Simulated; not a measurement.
# Ba: how the settings move a relaxation

Question: which choices in the input matter for Ba?

Computed with an electronic-structure code (reference: DFT, r2SCAN, PAW with the program's default frozen-core files, scalar-relativistic; relaxation of cell and atoms, unless a step's input says otherwise).

### Step 1. The system as given

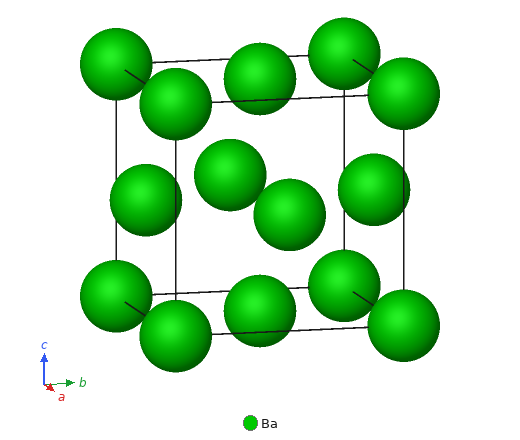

Start, viewed slightly off an axis; barium green. Atoms on the faces are drawn again on the opposite ones. The cell drawn here is the conventional one.

Structure file:

```
Ba
1.0
     0.00000    3.23267    3.23267
     3.23267    0.00000    3.23267
     3.23267    3.23267    0.00000
Ba
1
Direct
  0.00000 0.00000 0.00000
```

### Step 2. The reference run

File input.yaml:

```yaml
crystal:
  lattice:
    - [0.0, 3.2326650028, 3.2326650028]
    - [3.2326650028, 0.0, 3.2326650028]
    - [3.2326650028, 3.2326650028, 0.0]
  atoms:
    - { symbol: Ba, position: [0.0, 0.0, 0.0] }
kpoints:
  mp_grid: { grid: [10, 10, 10] }
scf:
  occupations: { method: fermi_dirac, width: 0.05 }
hamiltonian:
  xc: r2scan
  pseudopotentials: { kind: paw }
relax:
  f_tol: 0.002
  max_steps: 80
  cell: {}
output:
  forces: true
  stress: true
```

Launch:

```sh
dft run input.yaml --threads 1 --pin off --max-ram 3072MiB --backend cpu --events-out ev --progress --plain --runs-dir out
```

The main lines of its log:

```text
[...]
Basis set: ecut = 500 eV, 1687 PW (Γ), exchange–correlation on 144×144×144 points (64 copies of the dense FFT grid, shifted against one another)
[...]
k-points: 47 of 1000
[...]
SCF iter   1: F=—  HF=-5964.389479 eV  |F-HF|=—  |Δ(HF+E_count)|=         —  Δρ=3.13e-3  dr2=1.45e-2  dr2_τ=9.56e-4  ethr=1.77e-3  ⟨swp⟩=7.7  Hψ=4189  notcnv=0
preconditioner: auto → Kerker (q_TF=auto, 1.984 Å⁻¹)  [metal: Δε(μ)=0.057 eV  Ē_g=2.926 eV  σ=0.050 eV  W_gap=0.27  n_scr=14 (ndim 8)  ℏωp=6.4 eV  f_vac=0.000  D(μ)=1.28/eV (n_scr^D=8)]
SCF iter   2: F=—  HF=-5964.431804 eV  |F-HF|=—  |Δ(HF+E_count)|=   4.23e-2  Δρ=2.27e-3  dr2=8.41e-3  dr2_τ=1.52e-4  ethr=1.45e-4  ⟨swp⟩=2.3  Hψ=1162  notcnv=0
[...]
relax step   1: F+E_penalty+E_count = -5964.43124790 eV  Δ(F+E_penalty+E_count) = +0.000e0 eV  max|allowed force component| = 0.000e0 eV/Å  Δτ_max = 0.0000 Å  P = -0.021 GPa  Ω = 67.563 Å³  (7 SCF iters, dr2 threshold 1.00e-7 eV, accepted)
[...]
SCF iter   4: F=—  HF=-5964.431248 eV  |F-HF|=—  |Δ(HF+E_count)|=  5.82e-11  Δρ=1.80e-7  dr2=2.82e-11  dr2_τ=2.30e-12  ethr=1.04e-12  ⟨swp⟩=3.0  Hψ=697  notcnv=0
SCF iter   5: F=-5964.431248 eV  HF=-5964.431248 eV  |F-HF|=2.73e-12  |Δ(HF+E_count)|=  5.46e-12  Δρ=4.79e-8  dr2=8.95e-13  dr2_τ=3.05e-13  ethr=1.00e-12  ⟨swp⟩=5.6  Hψ=1620  notcnv=0
[...]
relax step   2: F+E_penalty+E_count = -5964.43124790 eV  Δ(F+E_penalty+E_count) = -1.050e-9 eV  max|allowed force component| = 0.000e0 eV/Å  Δτ_max = 0.0000 Å  P = -0.021 GPa  Ω = 67.563 Å³  stress off target by 2.09e-2 GPa  SCF on the basis re-selected at thi
[...]
SCF converged after 5 iterations
Free energy (F): -5964.431248 eV
[...]
E sigma→0 (E₀):  -5964.425651 eV
[...]
Fermi energy:    5.465895 eV
[...]
  P = ⅓ Tr σ = -0.0209 GPa (-0.209 kbar)
--- Relaxed structure (1 steps of the walk, 1 accepted, 1 SCFs on fresh bases) ---
[...]
```

Wall time 9.6 s (1 thread of Arm Neoverse V2, shared host); peak memory 0.54 GiB.

### Step 3. Changing settings: scf.algorithm direct_min

Edit input.yaml of step 2 so:

```diff
@@ -11,2 +11,3 @@
   occupations: { method: fermi_dirac, width: 0.05 }
+  algorithm: direct_min
 hamiltonian:
```

Launch:

```sh
dft run input.yaml --threads 1 --pin off --max-ram 3072MiB --backend cpu --events-out ev --progress --plain --runs-dir out
```

Standard output, shortened:

```text
[...]
Pseudopotentials: kind: paw
Pseudopotential: Ba, paw, valence charge 10, recommended cutoff 500 eV (meta_gga), Ba.paw
Functional definition: r2SCAN
[...]
Crystal: 1 atoms, lattice volume = 67.563 Å³
Basis set: ecut = 500 eV, 1687 PW (Γ), exchange–correlation on 144×144×144 points (64 copies of the dense FFT grid, shifted against one another)
Bands: 9, of which v1, the nominal top of the filled ones, is band 5 counted from 1 (4 counted from 0)
Symmetry: 48 space group operations
Space group: Fm-3m (ITA 225), of the structure as read, at distance tolerance 4.1e-5 Å
k-points: 47 of 1000
[...]
SCF iter   1: F=—  HF=-5964.388492 eV  |F-HF|=—  |Δ(HF+E_count)|=         —  Δρ=2.94e-3  dr2=1.34e-2  dr2_τ=8.77e-4  ethr=1.77e-3  ⟨swp⟩=13.6  Hψ=3073  notcnv=2
[...]
relax step   1: F+E_penalty+E_count = -5964.43124788 eV  Δ(F+E_penalty+E_count) = +0.000e0 eV  max|allowed force component| = 0.000e0 eV/Å  Δτ_max = 0.0000 Å  P = -0.021 GPa  Ω = 67.563 Å³  (5 SCF iters, dr2 threshold 1.00e-7 eV, accepted)
[...]
relax step   2: F+E_penalty+E_count = -5964.43124790 eV  Δ(F+E_penalty+E_count) = -2.262e-8 eV  max|allowed force component| = 0.000e0 eV/Å  Δτ_max = 0.0000 Å  P = -0.021 GPa  Ω = 67.563 Å³  stress off target by 2.09e-2 GPa  SCF on the basis re-selected at this cell (its energy is not [...]
SCF converged after 4 iterations
Stability not checked: this state was not tested for a lower state beside it, because a direct minimisation reached the state, and no test of it is asked (direct_minimisation; see scf.lower_state_search)
Free energy (F): -5964.431248 eV
[...]
E sigma→0 (E₀):  -5964.425651 eV
Entropy (-TS):   -0.011194 eV (-11.194 meV/atom)
Fermi energy:    5.465894 eV
[...]
--- Forces (eV/Å), atoms counted from 1 ---
  atom   1  Ba     0.00000000    -0.00000000    -0.00000000
[...]
--- Stress (GPa, compression-positive) ---
       -0.020916      -0.000000      -0.000000
        0.000000      -0.020916      -0.000000
       -0.000000      -0.000000      -0.020916
  P = ⅓ Tr σ = -0.0209 GPa (-0.209 kbar)
--- Band table (eV; the first three rows and the last of 47) ---
  k-point 0: bands = ["-24.6121", "-9.1975", "-9.1975", "-9.1975", "2.5623", "7.4020", "7.4020", "7.4020", "8.8994"]
[...]
--- Relaxed structure (1 steps of the walk, 1 accepted, 1 SCFs on fresh bases) ---
  F+E_penalty+E_count = -5964.43124790 eV   max|allowed force component| = 0.000e0 eV/Å   (the final SCF, on the basis selected at the relaxed cell)
  cell:  # Å, volume = 67.5635 Å³
    - [0.0, 3.2326650028, 3.2326650028]
    - [3.2326650028, 0.0, 3.2326650028]
    - [3.2326650028, 3.2326650028, 0.0]
  atoms:
    - { symbol: Ba, position: [0.0, 0.0, 0.0] }
```

It took 19 s on 1 thread of Arm Neoverse V2, shared host; peak memory 0.56 GiB.

Same state: the changed solver leaves the energy within 0.5 meV/atom. Cost: 9 SCF cycles against 12, 19 s against 9.6 s.

### Step 4. Side by side

```tsv
run	ending	energy change	pressure (GPa)	gap (eV)	force (eV/Å)	cycles	time
reference	converged	0	0.0	0.00	0.00	12	9.6 s
1: scf.algorithm direct_min	converged	0.0 meV/atom	0.0	0.00	0.00	9	19 s
```

What this shows: Same state: the changed solver leaves the energy within 0.5 meV/atom. Cost: 9 SCF cycles against 12, 19 s against 9.6 s.
